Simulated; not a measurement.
**Run report: W12Si, single-point calculation**

The run: single-point calculation of W12Si (slab, 13 atoms in the cell). Method and program: DFT, PBE, plane waves, PAW, PAW set soft_1, no spin polarisation.

The structure derives from an entry of the Crystallography Open Database.

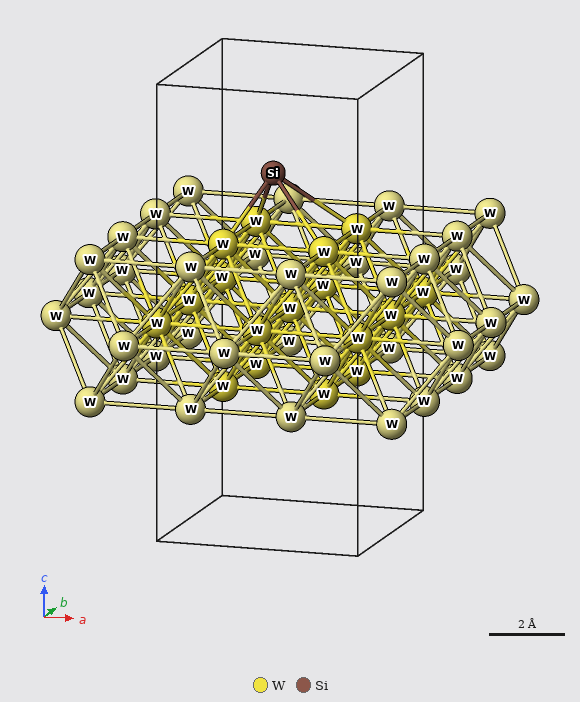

*The input geometry (ball-and-stick view of the cell of the calculation, with the vacuum cut short, seen slightly off an axis; neighbours outside the cell are drawn fainter).*

Near neighbours in the crystal (not all of them lie inside the picture): W has 8 W at 2.82 to 2.85 Å; W has 12 W at 2.82 to 2.85 Å; W has 1 Si at 2.43 to 2.94 Å and 8 W at 2.82 to 2.85 Å; Si has 4 W at 2.43 to 2.94 Å.

Input
```yaml
crystal:
  lattice:
    - [5.7094426449, 0.0, 0.0]
    - [0.0, 5.7094426449, 0.0]
    - [0.0, 0.0, 19.4446428585]
  atoms:
    - { symbol: W, position: [0.25, 0.25, 0.2057121866] }
    - { symbol: W, position: [0.25, 0.75, 0.2057121866] }
    - { symbol: W, position: [0.75, 0.25, 0.2057121866] }
    - { symbol: W, position: [0.75, 0.75, 0.2057121866] }
    - { symbol: W, position: [0.0, 0.0, 0.3071173] }
    - { symbol: W, position: [0.0, 0.5, 0.3071173] }
    - { symbol: W, position: [0.5, 0.0, 0.3071173] }
    - { symbol: W, position: [0.5, 0.5, 0.3071173] }
    - { symbol: W, position: [0.25, 0.25, 0.4085774635] }
    - { symbol: W, position: [0.25, 0.75, 0.4085774635] }
    - { symbol: W, position: [0.75, 0.25, 0.4085774635] }
    - { symbol: W, position: [0.75, 0.75, 0.4085774635] }
    - { symbol: Si, position: [0.4166666667, 0.5, 0.4970708638] }
kpoints:
  mp_grid: { grid: [2, 2, 1] }
hamiltonian:
  xc: pbe
  pseudopotentials: { kind: paw, paw: { folder: soft_1 } }
scf:
  occupations: { method: gaussian, width: 0.1 }
output:
  forces: true
  eigenvalues: true
efield:
  axis: 3
  dipole_correction: true
  ramp_width: 0.04
```

Launched with:
```bash
dft run input.yaml --threads 4 --pin off --max-ram 12288MiB --backend cpu --events-out ev --progress --plain --runs-dir out
```

Log
```
Engine: dft, aarch64-unknown-linux-gnu
Pseudopotentials: kind: paw
Pseudopotential: W, paw, valence charge 14, recommended cutoff 420 eV (normal), [file]
Pseudopotential: Si, paw, valence charge 4, recommended cutoff 420 eV (normal), [file]
Functional definition: PBE
  parameter kappa = 0.804
  parameter beta = 0.06672455060314922
  exchange = pbe_x(kappa = kappa, mu = beta*pi^2/3)
  correlation = pbe_c(beta = beta)
Crystal: 13 atoms, lattice volume = 633.851 Å³
Basis set: ecut = 420 eV, 12501 PW (Γ), exchange–correlation on 80×80×270 points (8 copies of the dense FFT grid, shifted against one another)
Bands: 104, of which v1, the nominal top of the filled ones, is band 86 counted from 1 (85 counted from 0)
Symmetry: 2 space group operations
Space group: Pm (ITA 6), of the structure as read, at distance tolerance 8.6e-5 Å
k-points: 4
Non-local potential: W, projectors of the file, l = 0: 3, l = 1: 2, l = 2: 2, l = 3: 1
Non-local potential: Si, projectors of the file, l = 0: 2, l = 1: 2, l = 2: 1
PAW form: soft (Blöchl's): semilocal exchange-correlation on the pseudo side does not see the compensation charge
PAW one-centre angular grid: W, 590 points (default); XC on 64 Gauss nodes
PAW one-centre angular grid: Si, 110 points (default); XC on 64 Gauss nodes
Initial density: superposition of atomic densities (neutral atoms: chi_scale 0, normalization atom)
Initial wavefunctions: pseudopotential atomic-orbital guess
Functional: x = pbe(κ = 0.804, μ = 0.2195149727645171), c = pbe(β = 0.06672455060314922)
SCF iter   1: F=—  HF=-125256.327902 eV  |F-HF|=—  |Δ(HF+E_count)|=         —  Δρ=4.58e-2  dr2=1.03e2  ethr=3.10e-3  p=-0.000 e·Å  D=-4.39e-7 V/Å  ΔV_dip=0.00 eV  dr2_dipole=7.19e0  V_vac-E_F(+/−)=6.92/6.92 eV  ⟨swp⟩=8.8  Hψ=1962  notcnv=0
efield: sawtooth ramp at fractional position 0.8314 (placed from the atoms, in the widest stretch of the axis that holds none; the zero of the levels goes with the place), width 0.0400; the density the first Hamiltonian is built on has a dipole p = -0.000 e·Å; the dipole correction subtracts the counter field D = -4.39e-7 V/Å, which shifts the + side's vacuum level by +0.00 eV against the − side's; the planar-averaged density in the ramp window peaks in size at 9.4e-7 e/Å³
preconditioner: auto → LDOS  [metal: Δε(μ)=0.045 eV  Ē_g=4.320 eV  σ=0.100 eV  W_gap=0.25  n_scr=92 (ndim 8)  ℏωp=12.9 eV  f_vac=0.550  D(μ)=19.43/eV (n_scr^D=130)  β→1.0]
SCF iter   2: F=—  HF=-125251.245046 eV  |F-HF|=—  |Δ(HF+E_count)|=    5.08e0  Δρ=3.86e-2  dr2=4.38e1  ethr=3.10e-3  p=-0.106 e·Å  D=-3.03e-2 V/Å  ΔV_dip=0.59 eV  dr2_dipole=4.77e0  V_vac-E_F(+/−)=5.24/4.65 eV  ⟨swp⟩=4.0  Hψ=1000  notcnv=0  defer=26
SCF iter   3: F=—  HF=-125247.854849 eV  |F-HF|=—  |Δ(HF+E_count)|=    3.39e0  Δρ=1.08e-2  dr2=5.11e0  ethr=3.10e-3  p=-0.046 e·Å  D=-1.32e-2 V/Å  ΔV_dip=0.26 eV  dr2_dipole=1.24e0  V_vac-E_F(+/−)=5.23/4.97 eV  ⟨swp⟩=3.0  Hψ=863  notcnv=0  defer=25
SCF iter   4: F=—  HF=-125247.666064 eV  |F-HF|=—  |Δ(HF+E_count)|=   1.89e-1  Δρ=5.99e-3  dr2=4.12e-1  ethr=2.97e-3  p=-0.021 e·Å  D=-5.86e-3 V/Å  ΔV_dip=0.11 eV  dr2_dipole=2.75e-3  V_vac-E_F(+/−)=4.99/4.87 eV  ⟨swp⟩=2.0  Hψ=476  notcnv=0  defer=25
SCF iter   5: F=—  HF=-125247.642187 eV  |F-HF|=—  |Δ(HF+E_count)|=   2.39e-2  Δρ=2.77e-3  dr2=5.54e-2  ethr=2.39e-4  p=-0.046 e·Å  D=-1.30e-2 V/Å  ΔV_dip=0.25 eV  dr2_dipole=2.12e-3  V_vac-E_F(+/−)=4.91/4.66 eV  ⟨swp⟩=2.0  Hψ=578  notcnv=0  defer=29
SCF iter   6: F=—  HF=-125247.645013 eV  |F-HF|=—  |Δ(HF+E_count)|=   2.83e-3  Δρ=1.54e-3  dr2=2.81e-2  ethr=3.22e-5  p=-0.037 e·Å  D=-1.05e-2 V/Å  ΔV_dip=0.20 eV  dr2_dipole=8.35e-3  V_vac-E_F(+/−)=4.81/4.61 eV  ⟨swp⟩=3.2  Hψ=795  notcnv=0  defer=29
SCF iter   7: F=—  HF=-125247.648756 eV  |F-HF|=—  |Δ(HF+E_count)|=   3.74e-3  Δρ=9.19e-4  dr2=4.35e-3  ethr=1.63e-5  p=-0.041 e·Å  D=-1.18e-2 V/Å  ΔV_dip=0.23 eV  dr2_dipole=5.34e-4  V_vac-E_F(+/−)=4.83/4.60 eV  ⟨swp⟩=1.2  Hψ=412  notcnv=0  defer=29
SCF iter   8: F=—  HF=-125247.650936 eV  |F-HF|=—  |Δ(HF+E_count)|=   2.18e-3  Δρ=5.67e-4  dr2=2.22e-3  ethr=2.53e-6  p=-0.043 e·Å  D=-1.22e-2 V/Å  ΔV_dip=0.24 eV  dr2_dipole=4.60e-4  V_vac-E_F(+/−)=4.82/4.59 eV  ⟨swp⟩=2.0  Hψ=508  notcnv=0  defer=29
SCF iter   9: F=—  HF=-125247.651858 eV  |F-HF|=—  |Δ(HF+E_count)|=   9.22e-4  Δρ=3.06e-4  dr2=3.46e-4  ethr=1.29e-6  p=-0.042 e·Å  D=-1.21e-2 V/Å  ΔV_dip=0.24 eV  dr2_dipole=9.52e-7  V_vac-E_F(+/−)=4.82/4.58 eV  ⟨swp⟩=2.0  Hψ=516  notcnv=0  defer=29
SCF iter  10: F=—  HF=-125247.652150 eV  |F-HF|=—  |Δ(HF+E_count)|=   2.92e-4  Δρ=1.48e-4  dr2=8.25e-5  ethr=2.01e-7  p=-0.043 e·Å  D=-1.23e-2 V/Å  ΔV_dip=0.24 eV  dr2_dipole=1.44e-6  V_vac-E_F(+/−)=4.82/4.58 eV  ⟨swp⟩=2.0  Hψ=590  notcnv=0  defer=29
SCF iter  11: F=—  HF=-125247.652094 eV  |F-HF|=—  |Δ(HF+E_count)|=   5.62e-5  Δρ=8.06e-5  dr2=2.33e-5  ethr=4.79e-8  p=-0.043 e·Å  D=-1.22e-2 V/Å  ΔV_dip=0.24 eV  dr2_dipole=8.89e-7  V_vac-E_F(+/−)=4.82/4.58 eV  ⟨swp⟩=2.0  Hψ=582  notcnv=0  defer=29
SCF iter  12: F=—  HF=-125247.652141 eV  |F-HF|=—  |Δ(HF+E_count)|=   4.72e-5  Δρ=4.18e-5  dr2=1.10e-5  ethr=1.35e-8  p=-0.043 e·Å  D=-1.22e-2 V/Å  ΔV_dip=0.24 eV  dr2_dipole=2.49e-6  V_vac-E_F(+/−)=4.82/4.58 eV  ⟨swp⟩=2.0  Hψ=528  notcnv=0  defer=29
SCF iter  13: F=—  HF=-125247.652153 eV  |F-HF|=—  |Δ(HF+E_count)|=   1.25e-5  Δρ=2.14e-5  dr2=1.86e-6  ethr=6.37e-9  p=-0.043 e·Å  D=-1.22e-2 V/Å  ΔV_dip=0.24 eV  dr2_dipole=9.39e-8  V_vac-E_F(+/−)=4.82/4.58 eV  ⟨swp⟩=2.0  Hψ=549  notcnv=0  defer=29
SCF iter  14: F=—  HF=-125247.652157 eV  |F-HF|=—  |Δ(HF+E_count)|=   3.34e-6  Δρ=1.15e-5  dr2=5.13e-7  ethr=1.08e-9  p=-0.043 e·Å  D=-1.21e-2 V/Å  ΔV_dip=0.24 eV  dr2_dipole=5.01e-9  V_vac-E_F(+/−)=4.82/4.58 eV  ⟨swp⟩=2.0  Hψ=558  notcnv=0  defer=29
SCF iter  15: F=—  HF=-125247.652158 eV  |F-HF|=—  |Δ(HF+E_count)|=   1.35e-6  Δρ=6.92e-6  dr2=2.64e-7  ethr=2.98e-10  p=-0.043 e·Å  D=-1.22e-2 V/Å  ΔV_dip=0.24 eV  dr2_dipole=3.79e-8  V_vac-E_F(+/−)=4.82/4.58 eV  ⟨swp⟩=2.0  Hψ=542  notcnv=0  defer=29
SCF iter  16: F=-125247.652160 eV  HF=-125247.652159 eV  |F-HF|=4.11e-7  |Δ(HF+E_count)|=   1.08e-6  Δρ=2.64e-6  dr2=2.17e-8  ethr=5.81e-11  p=-0.043 e·Å  D=-1.22e-2 V/Å  ΔV_dip=0.24 eV  dr2_dipole=2.63e-12  V_vac-E_F(+/−)=4.82/4.58 eV  ⟨swp⟩=14.5  Hψ=2210  notcnv=0
SCF 1 converged in 16 iterations: F = -125247.652160 eV  dr2 = 2.17e-8
  greatest PAW one-centre occupation: 0.999 electrons in one spin orbital (limit 2), on the W atom at site 4 (counted from 0), in its partial waves of l = 0
```

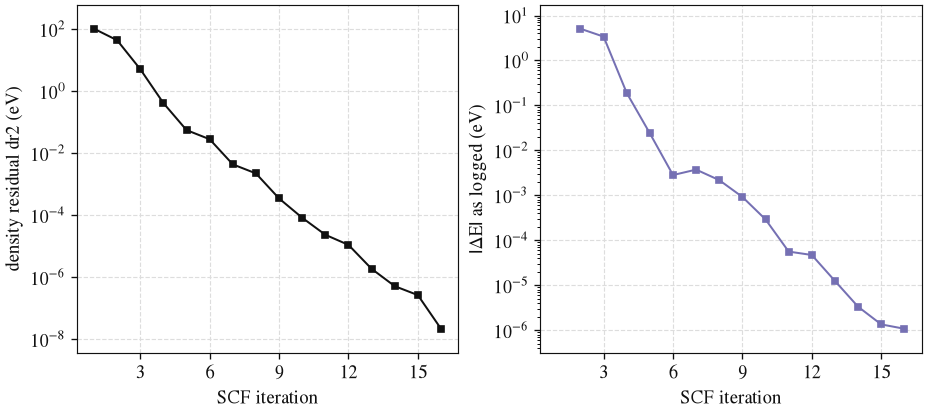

*Convergence of the self-consistent field: density residual dr2 and size of the energy change against the SCF iteration.*

The residual falls at every step.

```
SCF converged after 16 iterations
Free energy (F): -125247.652160 eV
Harris-Foulkes:  -125247.652159 eV  (|F-HF|=4.11e-7)
Internal energy: -125247.448000 eV  (E = F + TS)
E sigma→0 (E₀):  -125247.550080 eV
Entropy (-TS):   -0.204159 eV (-15.705 meV/atom)
Fermi energy:    3.818472 eV
Dipole field:    D = -0.012161 V/Å  (p = -0.042597 e·Å, saw-weighted, corrected)
Work function:   Φ+ = 4.8194 eV   Φ− = 4.5829 eV
Levels:          The Fermi level and band energies are counted from a zero that moves with the ramp; work functions are not
--- Per-component energies (eV) ---
  E_band       = -4043.995938
  E_kinetic    = 5071.882119
  E_local      = -134428.057178  (includes V_loc(G=0)·N_el)
  E_nonlocal   = -274.486726
  E_hartree    = 65164.942730
  E_xc         = -3245.173411
  E_vxc        = -2792.035137  (∫ρ·V_xc dr)
  E_paw        = -103444.296047  (= ΣΔE_a)
  E_vpaw       = -1949.569352  (= ΣTr[D̂ρ^β])
  E_aug_tail   = 0.001899  (compensation charges beyond the density's cutoff)
  E_efield     = 0.000259  (sawtooth field / dipole correction)
  E_vefield    = -1.619747  (∫n·V_field dr)
  E_ewald      = 45907.738354
  E_smearing   = -0.204159  (= −TS)
  E_closure    = 0.000000  (closes the sum)
  Σ components = -125247.652160   (vs F -125247.652160, Δ=0.00e0)
--- Forces (eV/Å), atoms counted from 1 ---
  atom   1  W      0.10226000     0.03151361    -0.07918674
  atom   2  W      0.10226000    -0.03151361    -0.07918674
  atom   3  W     -0.06411733     0.18283530     0.02966064
  atom   4  W     -0.06411733    -0.18283530     0.02966064
  atom   5  W     -0.05516531     0.00000000    -0.07029636
  atom   6  W     -0.26427174     0.00000000    -0.06680578
  atom   7  W      0.01490578     0.00000000    -0.07581771
  atom   8  W     -0.04220881     0.00000000    -0.58802211
  atom   9  W     -0.68803331    -0.85665530    -0.15373681
  atom  10  W     -0.68803331     0.85665530    -0.15373681
  atom  11  W     -0.06640733     0.20186381     0.72448724
  atom  12  W     -0.06640733    -0.20186381     0.72448724
  atom  13  Si     1.77935930     0.00000000    -0.24154031
  max |Σ_I F_I| component: 3.36e-5 eV/Å
--- Band table (eV) ---
  k-point 0: bands = ["-69.9964", "-69.9727", "-69.9412", "-69.9339", "-69.9333", "-69.8988", "-69.8958", "-69.8693", "-69.8257", "-69.7971", "-69.7898", "-69.7716", "-34.7125", "-34.7116", "-34.6493", "-34.6223", "-34.6158", "-34.6052", "-34.6009", "-34.4133", "-34.4098", "-34.3367", "-34.3285", "-34.3139", "-34.2531", "-34.2081", "-34.1963", "-34.1167", "-34.0843", "-34.0811", "-33.9960", "-33.9732", "-33.9702", "-33.9443", "-33.9308", "-33.8561", "-33.8130", "-33.8038", "-33.7846", "-33.7728", "-33.7638", "-33.7569", "-33.7557", "-33.7503", "-33.7383", "-33.7211", "-33.6355", "-33.6268", "-4.7524", "-3.4611", "-1.6883", "-1.4276", "-1.3961", "-1.2261", "-1.2178", "-1.1313", "-1.0468", "-0.7839", "-0.4681", "-0.1636", "-0.1456", "0.1247", "0.1267", "0.2804", "0.9493", "1.6769", "1.8109", "1.9013", "1.9927", "2.2327", "2.2328", "2.3154", "2.4027", "2.5347", "2.7964", "2.8437", "2.8998", "3.1262", "3.1783", "3.2091", "3.3406", "3.3739", "3.4405", "3.5499", "3.6464", "3.8140", "4.0095", "4.2784", "4.3851", "4.6678", "4.7961", "4.8379", "4.9789", "5.4620", "5.5438", "5.5444", "5.7401", "5.7481", "6.0037", "6.0245", "6.1462", "6.4620", "6.4813", "6.5394"]
  k-point 1: bands = ["-69.9704", "-69.9673", "-69.9550", "-69.9548", "-69.9162", "-69.9161", "-69.8915", "-69.8645", "-69.8158", "-69.8140", "-69.7827", "-69.7777", "-34.6334", "-34.6073", "-34.5516", "-34.5424", "-34.5046", "-34.5037", "-34.4931", "-34.4785", "-34.4607", "-34.4476", "-34.2132", "-34.2113", "-34.1785", "-34.1726", "-34.1432", "-34.1350", "-34.0949", "-34.0924", "-34.0419", "-34.0368", "-33.9855", "-33.9753", "-33.9248", "-33.9090", "-33.8991", "-33.8887", "-33.8871", "-33.8756", "-33.8708", "-33.8546", "-33.7753", "-33.7741", "-33.7287", "-33.7212", "-33.6656", "-33.6501", "-3.9149", "-2.9259", "-2.6195", "-1.2326", "-0.8433", "-0.4952", "-0.3733", "-0.3480", "-0.3175", "-0.1573", "-0.1283", "-0.1165", "-0.1062", "0.6380", "0.6417", "0.7591", "0.7619", "1.0592", "1.1608", "1.5402", "1.6119", "1.9341", "1.9871", "2.1541", "2.3599", "2.5279", "2.5431", "2.6835", "2.7605", "2.9440", "2.9791", "3.2871", "3.3993", "3.4688", "3.5498", "3.8140", "3.8159", "3.8319", "3.8329", "3.8490", "4.1547", "4.2401", "4.2492", "4.4056", "4.4358", "4.5620", "4.8210", "4.8375", "4.8625", "5.0798", "5.5103", "5.6392", "5.8471", "5.8631", "5.9610", "5.9742"]
  k-point 2: bands = ["-69.9828", "-69.9641", "-69.9539", "-69.9391", "-69.9200", "-69.9127", "-69.8960", "-69.8668", "-69.8292", "-69.7992", "-69.7846", "-69.7775", "-34.6389", "-34.5979", "-34.5626", "-34.5453", "-34.5186", "-34.5018", "-34.4993", "-34.4751", "-34.4434", "-34.4267", "-34.2340", "-34.1889", "-34.1837", "-34.1815", "-34.1334", "-34.1330", "-34.1166", "-34.0768", "-34.0584", "-34.0318", "-33.9873", "-33.9725", "-33.9271", "-33.9092", "-33.8943", "-33.8929", "-33.8832", "-33.8782", "-33.8670", "-33.8605", "-33.7958", "-33.7528", "-33.7330", "-33.7200", "-33.6727", "-33.6339", "-3.9848", "-2.9078", "-2.5902", "-1.2418", "-0.8217", "-0.5106", "-0.3633", "-0.3343", "-0.2569", "-0.2408", "-0.1402", "-0.1143", "-0.1023", "0.5958", "0.7134", "0.7650", "0.7739", "1.1209", "1.1822", "1.5185", "1.6284", "1.9473", "1.9969", "2.0293", "2.2810", "2.5318", "2.5445", "2.7562", "2.7678", "2.7737", "3.2055", "3.3147", "3.3997", "3.4581", "3.6757", "3.7866", "3.8084", "3.8301", "3.8346", "3.8431", "4.1373", "4.2455", "4.2911", "4.3318", "4.4478", "4.5672", "4.7832", "4.8712", "4.8863", "5.1202", "5.3395", "5.6013", "5.8544", "5.8642", "5.9647", "5.9846"]
  k-point 3: bands = ["-69.9620", "-69.9604", "-69.9436", "-69.9417", "-69.9343", "-69.9336", "-69.8902", "-69.8635", "-69.8193", "-69.8181", "-69.7823", "-69.7774", "-34.4846", "-34.4757", "-34.4650", "-34.4632", "-34.4494", "-34.4397", "-34.3948", "-34.3853", "-34.3198", "-34.3182", "-34.2865", "-34.2684", "-34.1915", "-34.1811", "-34.1432", "-34.1412", "-34.1077", "-34.1026", "-34.1016", "-34.1013", "-34.0665", "-34.0635", "-34.0479", "-34.0464", "-33.9182", "-33.9160", "-33.8778", "-33.8761", "-33.8630", "-33.8498", "-33.8391", "-33.8259", "-33.7845", "-33.7665", "-33.7212", "-33.7206", "-3.6502", "-1.6196", "-1.5837", "-1.5756", "-1.3861", "0.1152", "0.1171", "0.2717", "0.4515", "0.4807", "0.5672", "0.6017", "0.6087", "1.0328", "1.0581", "1.1139", "1.1280", "1.3463", "1.4745", "1.5368", "1.5590", "1.5707", "1.6079", "1.8131", "1.8573", "1.9405", "1.9654", "1.9791", "2.0850", "2.4244", "2.4513", "3.2039", "3.3162", "3.4314", "3.5462", "3.6106", "3.7215", "3.7586", "3.7592", "3.7706", "3.8044", "4.0289", "4.0423", "4.1289", "4.1529", "4.3066", "4.4615", "4.4789", "4.5901", "4.9467", "4.9470", "5.1322", "5.1801", "5.5108", "5.6474", "5.7964"]
```

Results in brief

- outcome: converged
- electrons treated: 172
- free energy: −125247.6522 eV
- Fermi energy: 3.818 eV
- gap on the k-point mesh: none (metallic)
- largest force (length of the vector): 1.796 eV/Å
- hardware: 4 threads of Arm Neoverse V2, 24 GiB of memory available, shared host
- wall time: 5.7 s (CPU time 20 s)
- peak memory: 1.4 GiB

Notes

Settings chosen away from the usual ones: kpoints.mp_grid.grid set to [2, 2, 1] (from [5, 5, 1]); basis.ecutwfc removed. These settings are looser than, or depart from, a standard set-up, so the numbers are not reference values for this system. Spin–orbit coupling is left out, which matters for W.
